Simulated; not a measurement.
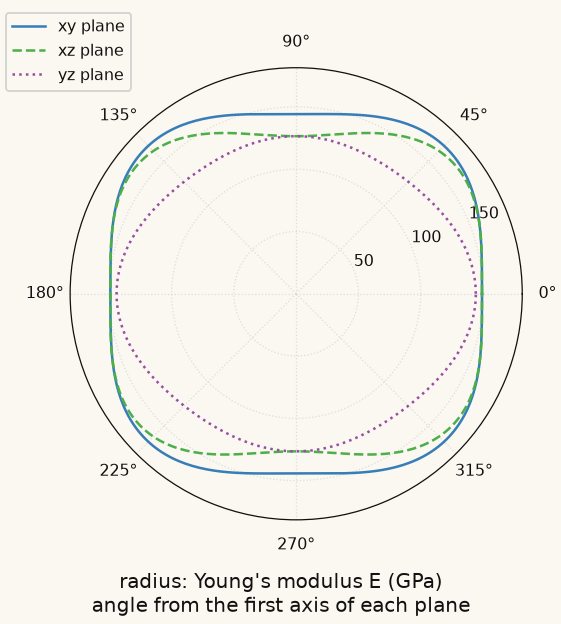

**Figure.** Young's modulus as a function of direction in the xy, xz and yz planes for Cu₃Sn, space group Pmmn (No. 59).

Over all directions E runs from 125 to 168 GPa, a ratio of 1.34. E is 149 GPa along x, 144 GPa along y and 126 GPa along z, and 154 GPa along the body diagonal x + y + z. The Hill averages are K = 146 GPa and G = 56 GPa with the ions clamped, Poisson's ratio 0.33; K/G = 2.60, above Pugh's empirical 1.75, a sign of ductile behaviour in a metal.

Method: elastic stress-strain coefficients at zero temperature from small strains of the given cell, Voigt order xx yy zz yz xz xy, Cartesian axes of the cell vectors; plane waves with PAW datasets, Γ-centred k mesh. Level: LDA, no spin polarisation.

wave cutoff 420 eV; k mesh 8×8×8; occupations Fermi–Dirac; smearing width 0.15 eV; ions clamped; strain amplitude 0.005.

Structure:
```
CELL_PARAMETERS angstrom
4.18855 0.00000 0.00000
0.00000 5.37368 0.00000
0.00000 0.00000 4.74790
ATOMIC_POSITIONS crystal
Cu 0.50000 0.00000 0.29438
Cu 0.00000 0.50000 0.70562
Cu 0.00000 0.24619 0.15344
Cu 0.00000 0.75381 0.15344
Cu 0.50000 0.74619 0.84656
Cu 0.50000 0.25381 0.84656
Sn 0.00000 0.00000 0.65388
Sn 0.50000 0.50000 0.34612
```

Limits of the calculation: metal sensitive to the k mesh.

Input file:
```
crystal:
  lattice:
    - [4.1885508184, 0.0, 0.0]
    - [0.0, 5.3736828054, 0.0]
    - [0.0, 0.0, 4.7478972215]
  atoms:
    - { symbol: Cu, position: [0.5, 0.0, 0.2943793744] }
    - { symbol: Cu, position: [0.0, 0.5, 0.7056206256] }
    - { symbol: Cu, position: [0.0, 0.2461857701, 0.1534422236] }
    - { symbol: Cu, position: [0.0, 0.7538142299, 0.1534422236] }
    - { symbol: Cu, position: [0.5, 0.7461857701, 0.8465577764] }
    - { symbol: Cu, position: [0.5, 0.2538142299, 0.8465577764] }
    - { symbol: Sn, position: [0.0, 0.0, 0.6538826085] }
    - { symbol: Sn, position: [0.5, 0.5, 0.3461173915] }
basis:
  ecutwfc: 420
kpoints:
  mp_grid: { grid: [8, 8, 8] }
hamiltonian:
  xc: lda
scf:
  occupations: { method: fermi_dirac, width: 0.15 }
output:
  forces: true
  stress: true
  eigenvalues: true
elastic:
  mode: clamped_ion
  amplitude: 0.005
  stencil: two_point
```

Run as:
```bash
dft run input.yaml --threads 4 --pin off --max-ram 12288MiB --backend cpu --events-out ev --progress --plain --runs-dir out
```

Cost: the LDA elastic-constant run behind this (8 atoms in its input) took 12 min on 4 threads of Intel Xeon at 2.5 GHz (Skylake/Cascade Lake), with a peak memory of 1.8 GiB. The host was shared, so the time is rough. The program was a development build.
